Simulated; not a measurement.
# SO2 (sulfur dioxide): BCCD(T)/def2-TZVPP

Aim: the energy change on altering one bond length of SO2 (sulfur dioxide) at BCCD(T)/def2-TZVPP, from 2 runs. 

Program for the calculation: unnamed code.

41 further runs of the same task are left out: 1 that didn't finish, 40 set aside as unsound or not needed.

**Experimental background.**

In its ground state SO$_2$ is a bent molecule with two equivalent, short S–O bonds of multiple-bond character, whose motions are a symmetric stretch $\nu_1$, a bend $\nu_2$ and an antisymmetric stretch $\nu_3$.

For the ground state, FTIR absorption of 1000 µL/L SO$_2$ in SF$_6$ at about atmospheric pressure has its characteristic peak at $1360$ cm$^{-1}$ [2]. The source calls this the symmetrical stretch [2], but the position is that of $\nu_3$; $\nu_1$ lies well below it. The monomer in its stable site in solid argon at 10 K has $\nu_3$ at $1355.0$ cm$^{-1}$ [3], and the small difference may come from the matrix.

Most of the values here are for the excited $\tilde{C}\,^1B_2$ state. Its 0–0 origin, from rotationally resolved UV spectra of earlier work, is $42573.450 \pm 0.004$ cm$^{-1}$ (uncertainties for this state are $2\sigma$) [1]. This origin includes the change in zero-point energy, which puts it roughly 700 cm$^{-1}$ below the difference between the potential minima. The same earlier work gives $\nu_2 = 377.483 \pm 0.004$ cm$^{-1}$, and a Coriolis-deperturbed fit based on earlier data gives $\nu_1 = 960.047 \pm 0.019$ cm$^{-1}$ [1].

IR-UV double resonance fluorescence in a supersonic jet places the $\nu_3$ fundamental at $212.576 \pm 0.006$ cm$^{-1}$ and the deperturbed levels $(0,0,3)$ and $(0,0,5)$ at $890.943 \pm 0.011$ and $1595.795 \pm 0.013$ cm$^{-1}$ [1]. The step from one to three quanta is thus 678 cm$^{-1}$, more than three times the fundamental, so no harmonic ladder describes this mode. Combination levels include $(0,1,1)$ at $582.196 \pm 0.010$ cm$^{-1}$, also deperturbed, and $(1,0,1)$ at $1261.311 \pm 0.007$ cm$^{-1}$ [1].

The effective rotational constants of the $\tilde{C}$ zero-point level, again from earlier work, are $A = 1.15050 \pm 0.00009$, $B = 0.34751 \pm 0.00005$ and $C = 0.26537 \pm 0.00004$ cm$^{-1}$ [1]. With one quantum of $\nu_3$ they become $1.1474 \pm 0.0016$, $0.3444 \pm 0.0005$ and $0.2614 \pm 0.0004$ cm$^{-1}$ [1].

In the absorption band between 190 and 220 nm, trace SO$_2$ in SF$_6$ has a peak at $205.79$ nm, located from the common zero of first-derivative spectra taken with an excimer lamp [4]. It is a single vibronic feature and not a vertical excitation energy.

Double ionisation of an effusive jet by $40.81$ eV photons, followed by electron and ion coincidences, yields O$_2^+$ + S$^+$ with an onset at about $35.3$ eV and peak intensity at about $36.2$ eV [5]. The channel arises from dication states in the region of $^3B_1$, $^1B_1$ and $^1B_2$, and its onset is well above the thermodynamic threshold for ground-state products [5].

Sources

[1] "Observation of b$_2$ symmetry vibrational levels of the SO$_2$ $\tilde{\mbox{C}}$ $^1$B$_2$ state: Vibrational level staggering, Coriolis interactions, and rotation-vibration constants" (2016, arXiv:1604.06817)
[2] "Electrochemical and Infrared Absorption Spectroscopy Detection of SF6 Decomposition Products" (2017, doi:10.3390/s17112627)
[3] "Structure and IR Spectroscopic Properties of HNCO Complexes with SO2 Isolated in Solid Argon" (2021, doi:10.3390/molecules26216441)
[4] "Application of Excimer Lamp in Quantitative Detection of SF6 Decomposition Component SO2" (2021, doi:10.3390/s21248165)
[5] "Abiotic molecular oxygen production -- ionic pathway from sulphur dioxide" (2021, arXiv:2108.12672)

The runs below aren't set against these values.

**1. The system as given**

The species is SO2 (3 atoms), meant as a singlet with charge 0. SMILES: `O=S=O`. The shape is that of a PBE0-D4/def2-TZVP optimisation.

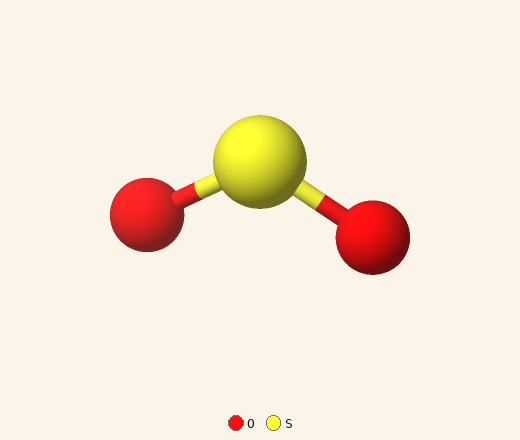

The structure, seen from a chosen angle (oxygen red, sulfur yellow).

**2. The energy at BCCD(T)/def2-TZVPP**

File run.yaml:

```yaml
crystal:
  periodic: [false, false, false]
  atoms:
    - {symbol: O, position_ang: [-0.974420, 0.645900, -0.459510]}
    - {symbol: S, position_ang: [0.269520, 0.357380, 0.186790]}
    - {symbol: O, position_ang: [0.704900, -1.003280, 0.272720]}
basis:
  gaussian:
    orbitals: def2-TZVPP
correlation:
  method: bccd_t
  frozen_orbitals: {O: 1, S: 5}
accuracy: high
scf:
  omitted_lower_state_checks: [cluster_reference, increment]
```

The run is started by

```console
$ dft run run.yaml --threads 1 --pin off --max-ram 3480MiB --events-out events.jsonl --progress --plain --runs-dir runs
```

The log of the run (excerpt; [...] marks lines left out):

```text
Warning: RAYON_NUM_THREADS=1 ignored (pool sized by the plan → 1); use --threads N
Functional definition: HF
  name "HF"
[...]
1620 factors; integrals over basis functions are off by at most 3.2e-9 eV
[...]
mean field -14892.87624174 eV, -547.3031071300 hartree, gradient 2.1e-8 eV, S^2 0.000000; 0 other end points of the search recorded, 0 dependent functions left out
7 core orbitals not correlated: weight in the atoms' cores, before any rotation towards them, 1.000 or more for the frozen orbitals, at most 0.000 for the correlated occupied ones
reference -14892.87624174 eV, -547.3031071300 hartree; 9, 9 occupied and 88, 88 virtual orbitals, 1620 factors
second order -17.79191374 eV of doubles, -0.00000000 eV of singles
cycle   1  -16.84370484 eV  change    9.5e-1 eV  update   1.4e-1
[...]
cycle  22  -17.56097991 eV  change  -6.5e-10 eV  update  6.6e-10
perturbative correction -0.98708843 eV, -0.0362748307 hartree
Total energy: -14911.42431008 eV, -547.9847360690 hartree
Checks for a lower state left out: cluster_reference, increment
```

It took 14 s on 1 thread of Arm Neoverse V1, shared host; peak memory 0.76 GiB.

**3. The distorted shape**

File run.yaml:

```yaml
crystal:
  periodic: [false, false, false]
  atoms:
    - {symbol: O, position_ang: [-2.467113, 0.992116, -1.235052]}
    - {symbol: S, position_ang: [0.269520, 0.357380, 0.186790]}
    - {symbol: O, position_ang: [0.704900, -1.003280, 0.272720]}
basis:
  gaussian:
    orbitals: def2-TZVPP
accuracy: high
correlation:
  method: bccd_t
  frozen_orbitals: {O: 1, S: 5}
scf:
  omitted_lower_state_checks: [cluster_reference, increment]
```

The run is started by

```console
$ dft run run.yaml --threads 1 --pin off --max-ram 3480MiB --events-out events.jsonl --progress --plain --runs-dir runs
```

The log of the run (excerpt; [...] marks lines left out):

```text
Warning: RAYON_NUM_THREADS=1 ignored (pool sized by the plan → 1); use --threads N
[... 2 set-up lines as earlier in the session ...]
[...]
1449 factors; integrals over basis functions are off by at most 6.9e-9 eV
[...]
mean field -14885.50751648 eV, -547.0323114712 hartree, gradient 1.7e-8 eV, S^2 0.000000; 19 other end points of the search recorded, 0 dependent functions left out; unrestricted orbitals would lower it
7 core orbitals not correlated: weight in the atoms' cores, before any rotation towards them, 1.000 or more for the frozen orbitals, at most 0.000 for the correlated occupied ones
reference -14885.50751648 eV, -547.0323114712 hartree; 9, 9 occupied and 88, 88 virtual orbitals, 1449 factors
second order -15.34927377 eV of doubles, -0.00000000 eV of singles
cycle   1  -15.63507609 eV  change   -2.9e-1 eV  update   1.2e-1
[...]
cycle  88  -16.49874719 eV  change  -8.8e-10 eV  update  6.9e-10
perturbative correction -1.01185396 eV, -0.0371849472 hartree
Total energy: -14903.01811763 eV, -547.6758141945 hartree
Checks for a lower state left out: cluster_reference, increment
```

It took 47 s on 1 thread of Arm Neoverse V1, shared host; peak memory 0.7 GiB.

**4. What came out**

Level: BCCD(T)/def2-TZVPP, 7 core orbitals frozen.

```
                                                         quantity          value
                                        first shape: total energy  -547.98474 Eh
         first shape: correlation energy (7 core orbitals frozen)     -681.6 mEh
                                      first shape: (T) correction     -36.27 mEh
                                    distorted shape: total energy  -547.67581 Eh
     distorted shape: correlation energy (7 core orbitals frozen)     -643.5 mEh
                                  distorted shape: (T) correction     -37.18 mEh
energy change with the O1–S2 bond stretched from 1.431 to 3.149 Å       8.406 eV
```

What this shows: With the O1–S2 bond stretched from 1.431 to 3.149 Å the energy rises by 8.41 eV (811 kJ/mol). The first shape isn't relaxed at this level, so the change isn't measured from a minimum. A restricted reference can't describe the breaking bond well at this length. The triples (first shape) make up 5.3 % of the correlation energy. The restricted solution (distorted shape) is unstable to spin breaking: an unrestricted one lies lower. The triples (distorted shape) make up 5.8 % of the correlation energy.
